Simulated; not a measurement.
# H₂O (triplet): B2PLYP, RPA-PBE over a scan of the distance H1–H2 along a hydrogen transfer, cc-pVDZ

How well do these functionals follow the top wave-function level for H₂O (triplet) over a scan of the distance H1–H2 along a hydrogen transfer?

Program: an electronic-structure code, Gaussian basis. Level of theory: cc-pVDZ, all electrons in the functionals, frozen cores in the correlation of double hybrids and RPA. These are calculated values, not measurements.

The runs, in order: B2PLYP, RPA-PBE, at 0.693 Å; 0.745 Å; 0.778 Å; 0.811 Å; 0.844 Å; 0.877 Å; 0.910 Å; 0.943 Å; 0.976 Å.

## Step 1: What is computed

The geometry derives from fragments relaxed apart (PBE0/def2-TZVP) and kept rigid, so it is no stationary point. A hydrogen atom is moved between rigid fragments.

3 atoms, charge 0, spin multiplicity 3.

Atoms are counted from 1 here; the program's logs count them from 0.

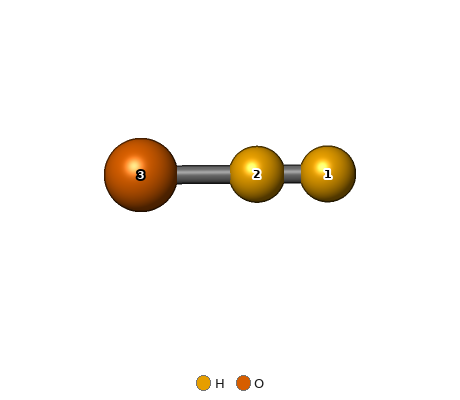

The geometry (hydrogen amber, oxygen orange); atoms are numbered from 1 in the order of the file.

No dispersion term is added.

The geometry shown and the zero of energy belong to the point 0.745 Å. The yardstick, FCI, and other wave-function levels (R restricted, U unrestricted, valence and pair active spaces) come from earlier runs.

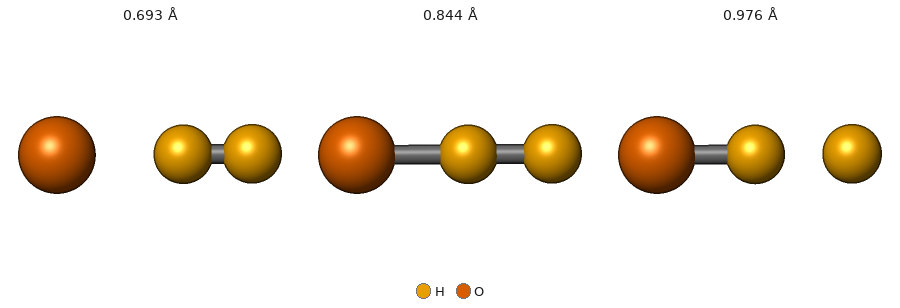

Three points of the scan; sticks are drawn by distance.

## Step 2: B2PLYP, 0.693 Å

The input, in.yaml:

```yaml
crystal:
  periodic: [false, false, false]
  atoms:
    - {symbol: H, position_ang: [0.000000, 0.000000, -0.886333]}
    - {symbol: H, position_ang: [0.000000, 0.000000, -0.193333]}
    - {symbol: O, position_ang: [0.000000, 0.000000, 1.079667]}
basis:
  gaussian: {orbitals: cc-pVDZ}
magnetization: {spin_polarized: true, initial_magnetization: 2}
hamiltonian: {xc: {name: B2PLYP}}
correlation: {electrons: outside_noble_gas}
```

The run is started by

```bash
dft run in.yaml --threads 1 --pin off --events-out ev --progress --plain --max-ram 3968MiB --backend cpu
```

Standard output:

```text
Functional definition: B2PLYP
  name "B2PLYP"
  cite "Grimme, J. Chem. Phys. 124, 034108 (2006) doi:10.1063/1.2148954"
  cite "Becke, Phys. Rev. A 38, 3098 (1988) doi:10.1103/PhysRevA.38.3098"
  cite "Lee, Yang & Parr, Phys. Rev. B 37, 785 (1988) doi:10.1103/PhysRevB.37.785"
  parameter a = 0.53
  parameter c = 0.27
  exchange = (1 - a)*b88_x + a*exact_x
  correlation = (1 - c)*lyp_c + c*(mp2_os + mp2_ss)
213 factors; integrals over basis functions are off by at most 9.2e-4 eV
mean field evaluation 1: about -2070.5231 eV, gradient 6.4e0 eV
mean field evaluation 2: about -2070.5232 eV, gradient 6.4e0 eV
mean field evaluation 4: about -2070.7584 eV, gradient 1.1e0 eV
mean field evaluation 8: about -2070.7666 eV, gradient 7.9e-3 eV
mean field evaluation 16: about -2070.7666 eV, gradient 2.3e-6 eV
mean field -2070.76659723 eV, -76.0992688321 hartree, gradient 2.3e-6 eV, S^2 2.011426; 2 other end points of the search recorded, 0 dependent functions left out
1 core orbitals not correlated: weight in the atoms' cores, before any rotation towards them, 1.000 or more for the frozen orbitals, at most 0.000 for the correlated occupied ones
reference -2070.76666912 eV, -76.0992714742 hartree; 5, 3 occupied and 18, 20 virtual orbitals, 213 factors
second order -4.69173426 eV of doubles, -0.00000000 eV of singles
Total energy: -2072.03343737 eV, -76.1458243488 hartree
```

Wall time 0.34 s (1 thread of AMD EPYC 7R13, shared host).

From the report: ⟨S²⟩ of the determinant 2.011 (pure triplet: 2.00).

## Step 3: B2PLYP, 0.745 Å

The input, in.yaml:

```yaml
crystal:
  periodic: [false, false, false]
  atoms:
    - {symbol: H, position_ang: [0.000000, 0.000000, -0.903667]}
    - {symbol: H, position_ang: [0.000000, 0.000000, -0.158667]}
    - {symbol: O, position_ang: [0.000000, 0.000000, 1.062333]}
basis:
  gaussian: {orbitals: cc-pVDZ}
magnetization: {spin_polarized: true, initial_magnetization: 2}
hamiltonian: {xc: {name: B2PLYP}}
correlation: {electrons: outside_noble_gas}
```

The command is unchanged.

Standard output, cut to the lines that bear on the results:

```text
Functional definition: B2PLYP
  name "B2PLYP"
  cite "Grimme, J. Chem. Phys. 124, 034108 (2006) doi:10.1063/1.2148954"
  cite "Becke, Phys. Rev. A 38, 3098 (1988) doi:10.1103/PhysRevA.38.3098"
  cite "Lee, Yang & Parr, Phys. Rev. B 37, 785 (1988) doi:10.1103/PhysRevB.37.785"
[...]
213 factors; integrals over basis functions are off by at most 9.6e-4 eV
[...]
mean field -2070.84505334 eV, -76.1021520410 hartree, gradient 2.3e-6 eV, S^2 2.014353; 2 other end points of the search recorded, 0 dependent functions left out
1 core orbitals not correlated: weight in the atoms' cores, before any rotation towards them, 1.000 or more for the frozen orbitals, at most 0.000 for the correlated occupied ones
reference -2070.84512719 eV, -76.1021547550 hartree; 5, 3 occupied and 18, 20 virtual orbitals, 213 factors
second order -4.82385422 eV of doubles, -0.00000000 eV of singles
Total energy: -2072.14756783 eV, -76.1500185656 hartree
```

It took 0.38 s on 1 thread of AMD EPYC 7R13, shared host.

From the report: ⟨S²⟩ of the determinant 2.014 (pure triplet: 2.00).

## Step 4: B2PLYP, 0.778 Å

The input, in.yaml:

```yaml
crystal:
  periodic: [false, false, false]
  atoms:
    - {symbol: H, position_ang: [0.000000, 0.000000, -0.914667]}
    - {symbol: H, position_ang: [0.000000, 0.000000, -0.136667]}
    - {symbol: O, position_ang: [0.000000, 0.000000, 1.051333]}
basis:
  gaussian: {orbitals: cc-pVDZ}
magnetization: {spin_polarized: true, initial_magnetization: 2}
hamiltonian: {xc: {name: B2PLYP}}
correlation: {electrons: outside_noble_gas}
```

Same command.

Standard output, cut to the lines that bear on the results:

```text
Functional definition: B2PLYP
  name "B2PLYP"
  cite "Grimme, J. Chem. Phys. 124, 034108 (2006) doi:10.1063/1.2148954"
  cite "Becke, Phys. Rev. A 38, 3098 (1988) doi:10.1103/PhysRevA.38.3098"
  cite "Lee, Yang & Parr, Phys. Rev. B 37, 785 (1988) doi:10.1103/PhysRevB.37.785"
[...]
213 factors; integrals over basis functions are off by at most 9.8e-4 eV
[...]
mean field -2070.86301192 eV, -76.1028120067 hartree, gradient 2.9e-6 eV, S^2 2.015973; 2 other end points of the search recorded, 0 dependent functions left out
1 core orbitals not correlated: weight in the atoms' cores, before any rotation towards them, 1.000 or more for the frozen orbitals, at most 0.000 for the correlated occupied ones
reference -2070.86308715 eV, -76.1028147712 hartree; 5, 3 occupied and 18, 20 virtual orbitals, 213 factors
second order -4.90453529 eV of doubles, -0.00000000 eV of singles
Total energy: -2072.18731167 eV, -76.1514791250 hartree
```

Run time: 0.36 s. Hardware: 1 thread of AMD EPYC 7R13, shared host.

From the report: ⟨S²⟩ of the determinant 2.016 (pure triplet: 2.00).

From 0.745 Å: -0.040 eV.

## Step 5: B2PLYP, 0.811 Å

The input, in.yaml:

```yaml
crystal:
  periodic: [false, false, false]
  atoms:
    - {symbol: H, position_ang: [0.000000, 0.000000, -0.925667]}
    - {symbol: H, position_ang: [0.000000, 0.000000, -0.114667]}
    - {symbol: O, position_ang: [0.000000, 0.000000, 1.040333]}
basis:
  gaussian: {orbitals: cc-pVDZ}
magnetization: {spin_polarized: true, initial_magnetization: 2}
hamiltonian: {xc: {name: B2PLYP}}
correlation: {electrons: outside_noble_gas}
```

Same command.

Standard output, cut to the lines that bear on the results:

```text
Functional definition: B2PLYP
  name "B2PLYP"
  cite "Grimme, J. Chem. Phys. 124, 034108 (2006) doi:10.1063/1.2148954"
  cite "Becke, Phys. Rev. A 38, 3098 (1988) doi:10.1103/PhysRevA.38.3098"
  cite "Lee, Yang & Parr, Phys. Rev. B 37, 785 (1988) doi:10.1103/PhysRevB.37.785"
[...]
213 factors; integrals over basis functions are off by at most 1.0e-3 eV
[...]
mean field -2070.86909746 eV, -76.1030356461 hartree, gradient 2.3e-6 eV, S^2 2.017053; 0 other end points of the search recorded, 0 dependent functions left out
1 core orbitals not correlated: weight in the atoms' cores, before any rotation towards them, 1.000 or more for the frozen orbitals, at most 0.000 for the correlated occupied ones
reference -2070.86917407 eV, -76.1030384617 hartree; 5, 3 occupied and 18, 20 virtual orbitals, 213 factors
second order -4.97715280 eV of doubles, -0.00000000 eV of singles
Total energy: -2072.21300533 eV, -76.1524233495 hartree
```

It took 0.27 s on 1 thread of AMD EPYC 7R13, shared host.

From the report: ⟨S²⟩ of the determinant 2.017 (pure triplet: 2.00).

From 0.745 Å: -0.065 eV.

## Step 6: B2PLYP, 0.844 Å

The input, in.yaml:

```yaml
crystal:
  periodic: [false, false, false]
  atoms:
    - {symbol: H, position_ang: [0.000000, 0.000000, -0.936667]}
    - {symbol: H, position_ang: [0.000000, 0.000000, -0.092667]}
    - {symbol: O, position_ang: [0.000000, 0.000000, 1.029333]}
basis:
  gaussian: {orbitals: cc-pVDZ}
magnetization: {spin_polarized: true, initial_magnetization: 2}
hamiltonian: {xc: {name: B2PLYP}}
correlation: {electrons: outside_noble_gas}
```

Launched as before.

Standard output, cut to the lines that bear on the results:

```text
Functional definition: B2PLYP
  name "B2PLYP"
  cite "Grimme, J. Chem. Phys. 124, 034108 (2006) doi:10.1063/1.2148954"
  cite "Becke, Phys. Rev. A 38, 3098 (1988) doi:10.1103/PhysRevA.38.3098"
  cite "Lee, Yang & Parr, Phys. Rev. B 37, 785 (1988) doi:10.1103/PhysRevB.37.785"
[...]
213 factors; integrals over basis functions are off by at most 1.1e-3 eV
[...]
mean field -2070.87058603 eV, -76.1030903500 hartree, gradient 2.5e-6 eV, S^2 2.017334; 0 other end points of the search recorded, 0 dependent functions left out
1 core orbitals not correlated: weight in the atoms' cores, before any rotation towards them, 1.000 or more for the frozen orbitals, at most 0.000 for the correlated occupied ones
reference -2070.87066397 eV, -76.1030932145 hartree; 5, 3 occupied and 18, 20 virtual orbitals, 213 factors
second order -5.03629913 eV of doubles, -0.00000000 eV of singles
Total energy: -2072.23046474 eV, -76.1530649709 hartree
```

Wall time 0.27 s (1 thread of AMD EPYC 7R13, shared host).

From the report: ⟨S²⟩ of the determinant 2.017 (pure triplet: 2.00).

From 0.745 Å: -0.083 eV.

## Step 7: B2PLYP, 0.877 Å

The input, in.yaml:

```yaml
crystal:
  periodic: [false, false, false]
  atoms:
    - {symbol: H, position_ang: [0.000000, 0.000000, -0.947667]}
    - {symbol: H, position_ang: [0.000000, 0.000000, -0.070667]}
    - {symbol: O, position_ang: [0.000000, 0.000000, 1.018333]}
basis:
  gaussian: {orbitals: cc-pVDZ}
magnetization: {spin_polarized: true, initial_magnetization: 2}
hamiltonian: {xc: {name: B2PLYP}}
correlation: {electrons: outside_noble_gas}
```

Launched as before.

Standard output, cut to the lines that bear on the results:

```text
Functional definition: B2PLYP
  name "B2PLYP"
  cite "Grimme, J. Chem. Phys. 124, 034108 (2006) doi:10.1063/1.2148954"
  cite "Becke, Phys. Rev. A 38, 3098 (1988) doi:10.1103/PhysRevA.38.3098"
  cite "Lee, Yang & Parr, Phys. Rev. B 37, 785 (1988) doi:10.1103/PhysRevB.37.785"
[...]
213 factors; integrals over basis functions are off by at most 1.2e-3 eV
[...]
mean field -2070.87114708 eV, -76.1031109684 hartree, gradient 2.4e-6 eV, S^2 2.016716; 0 other end points of the search recorded, 0 dependent functions left out
1 core orbitals not correlated: weight in the atoms' cores, before any rotation towards them, 1.000 or more for the frozen orbitals, at most 0.000 for the correlated occupied ones
reference -2070.87122625 eV, -76.1031138778 hartree; 5, 3 occupied and 18, 20 virtual orbitals, 213 factors
second order -5.07702789 eV of doubles, -0.00000000 eV of singles
Total energy: -2072.24202378 eV, -76.1534897579 hartree
```

Wall time 0.3 s (1 thread of AMD EPYC 7R13, shared host).

From the report: ⟨S²⟩ of the determinant 2.017 (pure triplet: 2.00).

From 0.745 Å: -0.094 eV.

## Step 8: B2PLYP, 0.910 Å

The input, in.yaml:

```yaml
crystal:
  periodic: [false, false, false]
  atoms:
    - {symbol: H, position_ang: [0.000000, 0.000000, -0.958667]}
    - {symbol: H, position_ang: [0.000000, 0.000000, -0.048667]}
    - {symbol: O, position_ang: [0.000000, 0.000000, 1.007333]}
basis:
  gaussian: {orbitals: cc-pVDZ}
magnetization: {spin_polarized: true, initial_magnetization: 2}
hamiltonian: {xc: {name: B2PLYP}}
correlation: {electrons: outside_noble_gas}
```

Launched as before.

Standard output, cut to the lines that bear on the results:

```text
Functional definition: B2PLYP
  name "B2PLYP"
  cite "Grimme, J. Chem. Phys. 124, 034108 (2006) doi:10.1063/1.2148954"
  cite "Becke, Phys. Rev. A 38, 3098 (1988) doi:10.1103/PhysRevA.38.3098"
  cite "Lee, Yang & Parr, Phys. Rev. B 37, 785 (1988) doi:10.1103/PhysRevB.37.785"
[...]
213 factors; integrals over basis functions are off by at most 1.3e-3 eV
[...]
mean field -2070.87044040 eV, -76.1030849984 hartree, gradient 2.2e-6 eV, S^2 2.015315; 0 other end points of the search recorded, 0 dependent functions left out
1 core orbitals not correlated: weight in the atoms' cores, before any rotation towards them, 1.000 or more for the frozen orbitals, at most 0.000 for the correlated occupied ones
reference -2070.87052065 eV, -76.1030879476 hartree; 5, 3 occupied and 18, 20 virtual orbitals, 213 factors
second order -5.09610582 eV of doubles, -0.00000000 eV of singles
Total energy: -2072.24646922 eV, -76.1536531249 hartree
```

Run time: 0.3 s. Hardware: 1 thread of AMD EPYC 7R13, shared host.

From the report: ⟨S²⟩ of the determinant 2.015 (pure triplet: 2.00).

From 0.745 Å: -0.099 eV.

## Step 9: B2PLYP, 0.943 Å

The input, in.yaml:

```yaml
crystal:
  periodic: [false, false, false]
  atoms:
    - {symbol: H, position_ang: [0.000000, 0.000000, -0.969667]}
    - {symbol: H, position_ang: [0.000000, 0.000000, -0.026667]}
    - {symbol: O, position_ang: [0.000000, 0.000000, 0.996333]}
basis:
  gaussian: {orbitals: cc-pVDZ}
magnetization: {spin_polarized: true, initial_magnetization: 2}
hamiltonian: {xc: {name: B2PLYP}}
correlation: {electrons: outside_noble_gas}
```

Launched as before.

Standard output, cut to the lines that bear on the results:

```text
Functional definition: B2PLYP
  name "B2PLYP"
  cite "Grimme, J. Chem. Phys. 124, 034108 (2006) doi:10.1063/1.2148954"
  cite "Becke, Phys. Rev. A 38, 3098 (1988) doi:10.1103/PhysRevA.38.3098"
  cite "Lee, Yang & Parr, Phys. Rev. B 37, 785 (1988) doi:10.1103/PhysRevB.37.785"
[...]
213 factors; integrals over basis functions are off by at most 1.3e-3 eV
[...]
mean field -2070.86398970 eV, -76.1028479394 hartree, gradient 2.1e-6 eV, S^2 2.013413; 0 other end points of the search recorded, 0 dependent functions left out
1 core orbitals not correlated: weight in the atoms' cores, before any rotation towards them, 1.000 or more for the frozen orbitals, at most 0.000 for the correlated occupied ones
reference -2070.86407087 eV, -76.1028509225 hartree; 5, 3 occupied and 18, 20 virtual orbitals, 213 factors
second order -5.09294748 eV of doubles, -0.00000000 eV of singles
Total energy: -2072.23916669 eV, -76.1533847618 hartree
```

It took 0.3 s on 1 thread of AMD EPYC 7R13, shared host.

From the report: ⟨S²⟩ of the determinant 2.013 (pure triplet: 2.00).

From 0.745 Å: -0.092 eV.

## Step 10: B2PLYP, 0.976 Å

The input, in.yaml:

```yaml
crystal:
  periodic: [false, false, false]
  atoms:
    - {symbol: H, position_ang: [0.000000, 0.000000, -0.980667]}
    - {symbol: H, position_ang: [0.000000, 0.000000, -0.004667]}
    - {symbol: O, position_ang: [0.000000, 0.000000, 0.985333]}
basis:
  gaussian: {orbitals: cc-pVDZ}
magnetization: {spin_polarized: true, initial_magnetization: 2}
hamiltonian: {xc: {name: B2PLYP}}
correlation: {electrons: outside_noble_gas}
```

Launched as before.

Standard output, cut to the lines that bear on the results:

```text
Functional definition: B2PLYP
  name "B2PLYP"
  cite "Grimme, J. Chem. Phys. 124, 034108 (2006) doi:10.1063/1.2148954"
  cite "Becke, Phys. Rev. A 38, 3098 (1988) doi:10.1103/PhysRevA.38.3098"
  cite "Lee, Yang & Parr, Phys. Rev. B 37, 785 (1988) doi:10.1103/PhysRevB.37.785"
[...]
213 factors; integrals over basis functions are off by at most 1.4e-3 eV
[...]
mean field -2070.84337861 eV, -76.1020904960 hartree, gradient 1.8e-6 eV, S^2 2.011344; 0 other end points of the search recorded, 0 dependent functions left out
1 core orbitals not correlated: weight in the atoms' cores, before any rotation towards them, 1.000 or more for the frozen orbitals, at most 0.000 for the correlated occupied ones
reference -2070.84346056 eV, -76.1020935074 hartree; 5, 3 occupied and 18, 20 virtual orbitals, 213 factors
second order -5.06968444 eV of doubles, -0.00000000 eV of singles
Total energy: -2072.21227536 eV, -76.1523965234 hartree
```

Wall time 0.3 s (1 thread of AMD EPYC 7R13, shared host).

From the report: ⟨S²⟩ of the determinant 2.011 (pure triplet: 2.00).

From 0.745 Å: -0.065 eV.

## Step 11: RPA-PBE, 0.693 Å

The input, in.yaml:

```yaml
crystal:
  periodic: [false, false, false]
  atoms:
    - {symbol: H, position_ang: [0.000000, 0.000000, -0.886333]}
    - {symbol: H, position_ang: [0.000000, 0.000000, -0.193333]}
    - {symbol: O, position_ang: [0.000000, 0.000000, 1.079667]}
basis:
  gaussian: {orbitals: cc-pVDZ}
magnetization: {spin_polarized: true, initial_magnetization: 2}
hamiltonian: {xc: {name: PBE}}
correlation: {method: rpa, electrons: outside_noble_gas}
```

The command is unchanged.

Standard output, cut to the lines that bear on the results:

```text
Functional definition: PBE
  name "PBE"
  cite "Perdew, Burke & Ernzerhof, Phys. Rev. Lett. 77, 3865 (1996) doi:10.1103/PhysRevLett.77.3865"
  parent pbe
[...]
213 factors; integrals over basis functions are off by at most 9.2e-4 eV
[...]
mean field -2071.46206327 eV, -76.1248267378 hartree, gradient 3.0e-6 eV, S^2 2.003934; 7 other end points of the search recorded, 0 dependent functions left out
1 core orbitals not correlated: weight in the atoms' cores, before any rotation towards them, 1.000 or more for the frozen orbitals, at most 0.000 for the correlated occupied ones
reference -2064.02122738 eV, -75.8513810623 hartree; 5, 3 occupied and 18, 20 virtual orbitals, 213 factors
Total energy: -2071.64330539 eV, -76.1314872627 hartree
```

Wall time 0.64 s (1 thread of AMD EPYC 7R13, shared host).

From the report: ⟨S²⟩ of the determinant 2.004 (pure triplet: 2.00).

## Step 12: RPA-PBE, 0.745 Å

The input, in.yaml:

```yaml
crystal:
  periodic: [false, false, false]
  atoms:
    - {symbol: H, position_ang: [0.000000, 0.000000, -0.903667]}
    - {symbol: H, position_ang: [0.000000, 0.000000, -0.158667]}
    - {symbol: O, position_ang: [0.000000, 0.000000, 1.062333]}
basis:
  gaussian: {orbitals: cc-pVDZ}
magnetization: {spin_polarized: true, initial_magnetization: 2}
hamiltonian: {xc: {name: PBE}}
correlation: {method: rpa, electrons: outside_noble_gas}
```

Same command.

Standard output, cut to the lines that bear on the results:

```text
Functional definition: PBE
  name "PBE"
  cite "Perdew, Burke & Ernzerhof, Phys. Rev. Lett. 77, 3865 (1996) doi:10.1103/PhysRevLett.77.3865"
  parent pbe
[...]
213 factors; integrals over basis functions are off by at most 9.6e-4 eV
[...]
mean field -2071.63650803 eV, -76.1312374644 hartree, gradient 4.1e-6 eV, S^2 2.004460; 7 other end points of the search recorded, 0 dependent functions left out
1 core orbitals not correlated: weight in the atoms' cores, before any rotation towards them, 1.000 or more for the frozen orbitals, at most 0.000 for the correlated occupied ones
reference -2064.03737852 eV, -75.8519746058 hartree; 5, 3 occupied and 18, 20 virtual orbitals, 213 factors
Total energy: -2071.75612872 eV, -76.1356334438 hartree
```

Wall time 0.63 s (1 thread of AMD EPYC 7R13, shared host).

From the report: ⟨S²⟩ of the determinant 2.004 (pure triplet: 2.00).

## Step 13: RPA-PBE, 0.778 Å

The input, in.yaml:

```yaml
crystal:
  periodic: [false, false, false]
  atoms:
    - {symbol: H, position_ang: [0.000000, 0.000000, -0.914667]}
    - {symbol: H, position_ang: [0.000000, 0.000000, -0.136667]}
    - {symbol: O, position_ang: [0.000000, 0.000000, 1.051333]}
basis:
  gaussian: {orbitals: cc-pVDZ}
magnetization: {spin_polarized: true, initial_magnetization: 2}
hamiltonian: {xc: {name: PBE}}
correlation: {method: rpa, electrons: outside_noble_gas}
```

Same command.

Standard output, cut to the lines that bear on the results:

```text
Functional definition: PBE
  name "PBE"
  cite "Perdew, Burke & Ernzerhof, Phys. Rev. Lett. 77, 3865 (1996) doi:10.1103/PhysRevLett.77.3865"
  parent pbe
[...]
213 factors; integrals over basis functions are off by at most 9.8e-4 eV
[...]
mean field -2071.70572299 eV, -76.1337810675 hartree, gradient 2.2e-6 eV, S^2 2.004719; 7 other end points of the search recorded, 0 dependent functions left out
1 core orbitals not correlated: weight in the atoms' cores, before any rotation towards them, 1.000 or more for the frozen orbitals, at most 0.000 for the correlated occupied ones
reference -2064.02791574 eV, -75.8516268552 hartree; 5, 3 occupied and 18, 20 virtual orbitals, 213 factors
Total energy: -2071.79130167 eV, -76.1369260258 hartree
```

Wall time 0.67 s (1 thread of AMD EPYC 7R13, shared host).

From the report: ⟨S²⟩ of the determinant 2.005 (pure triplet: 2.00).

From 0.745 Å: -0.035 eV.

## Step 14: RPA-PBE, 0.811 Å

The input, in.yaml:

```yaml
crystal:
  periodic: [false, false, false]
  atoms:
    - {symbol: H, position_ang: [0.000000, 0.000000, -0.925667]}
    - {symbol: H, position_ang: [0.000000, 0.000000, -0.114667]}
    - {symbol: O, position_ang: [0.000000, 0.000000, 1.040333]}
basis:
  gaussian: {orbitals: cc-pVDZ}
magnetization: {spin_polarized: true, initial_magnetization: 2}
hamiltonian: {xc: {name: PBE}}
correlation: {method: rpa, electrons: outside_noble_gas}
```

The command is unchanged.

Standard output, cut to the lines that bear on the results:

```text
Functional definition: PBE
  name "PBE"
  cite "Perdew, Burke & Ernzerhof, Phys. Rev. Lett. 77, 3865 (1996) doi:10.1103/PhysRevLett.77.3865"
  parent pbe
[...]
213 factors; integrals over basis functions are off by at most 1.0e-3 eV
[...]
mean field -2071.75202714 eV, -76.1354827135 hartree, gradient 3.0e-6 eV, S^2 2.004878; 5 other end points of the search recorded, 0 dependent functions left out
1 core orbitals not correlated: weight in the atoms' cores, before any rotation towards them, 1.000 or more for the frozen orbitals, at most 0.000 for the correlated occupied ones
reference -2064.01747831 eV, -75.8512432865 hartree; 5, 3 occupied and 18, 20 virtual orbitals, 213 factors
Total energy: -2071.80889413 eV, -76.1375725368 hartree
```

It took 0.6 s on 1 thread of AMD EPYC 7R13, shared host.

From the report: ⟨S²⟩ of the determinant 2.005 (pure triplet: 2.00).

From 0.745 Å: -0.053 eV.

(Continued in part 2 of 2.)
